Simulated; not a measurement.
Ce₃In

```yaml
crystal:
  lattice:
    - [4.90036, 0.00000, 0.00000]
    - [0.00000, 4.90036, 0.00000]
    - [0.00000, 0.00000, 4.90036]
  atoms:
    - { symbol: Ce, position: [0.00000, 0.50000, 0.50000] }
    - { symbol: Ce, position: [0.50000, 0.00000, 0.50000] }
    - { symbol: Ce, position: [0.50000, 0.50000, 0.00000] }
    - { symbol: In, position: [0.00000, 0.00000, 0.00000] }
```

Space group Pm-3m; a structure from a database of computed crystals, not necessarily the ambient phase; computed pressure about −5 GPa in this cell; the SCF solution may not be the lowest one; no Hubbard U on the f states and no spin–orbit coupling; spin-polarised.

Level of theory: Kohn-Sham DFT of a periodic cell, PBEsol, built-in PAW.

### What will maps of the valence pseudo-density, electron localisation function and spin density show?

Ce–In (3.47 Å): the density is about 0.13 e/Å³ at the midpoint; the ELF is about 0.25 at the midpoint (no localised pair shows between them).
The spin density sits on Ce: +0.9 μB (×3) in one cell of 4 atoms: parallel moments (a ferromagnetic arrangement) in this solution. The cell of the calculation (4 atoms) carries 3.1 μB of net spin moment.

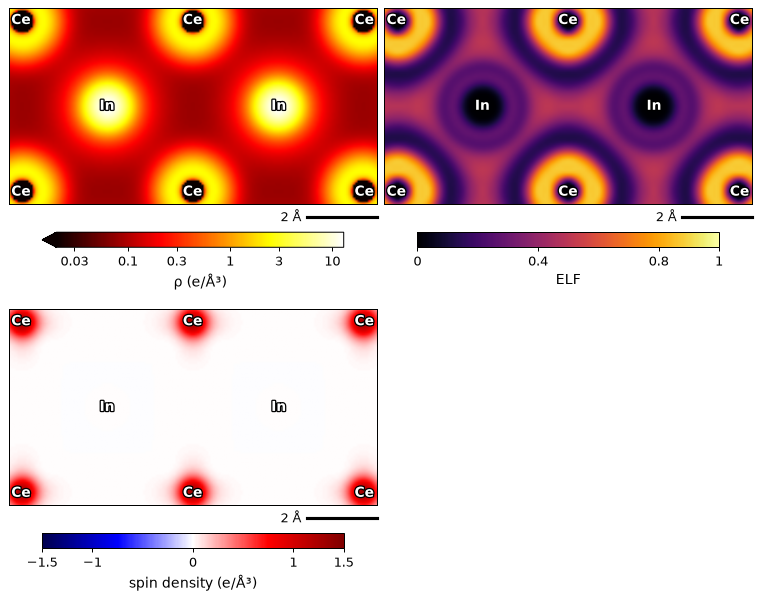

Computed valence pseudo-density, electron localisation function and spin density on the (001) plane of the conventional cell, in this order. 

Timing: a run of the PBEsol single point behind this (4 atoms in its input) took 24 s of wall time on one thread of Intel Xeon at 2.3 GHz, with a peak memory of 0.6 GiB. Command: `dft run input.yaml --threads 1 --pin off --max-ram 3584MiB --backend cpu --events-out ev --progress --plain --runs-dir out`. The host was shared, and the program was a development build.
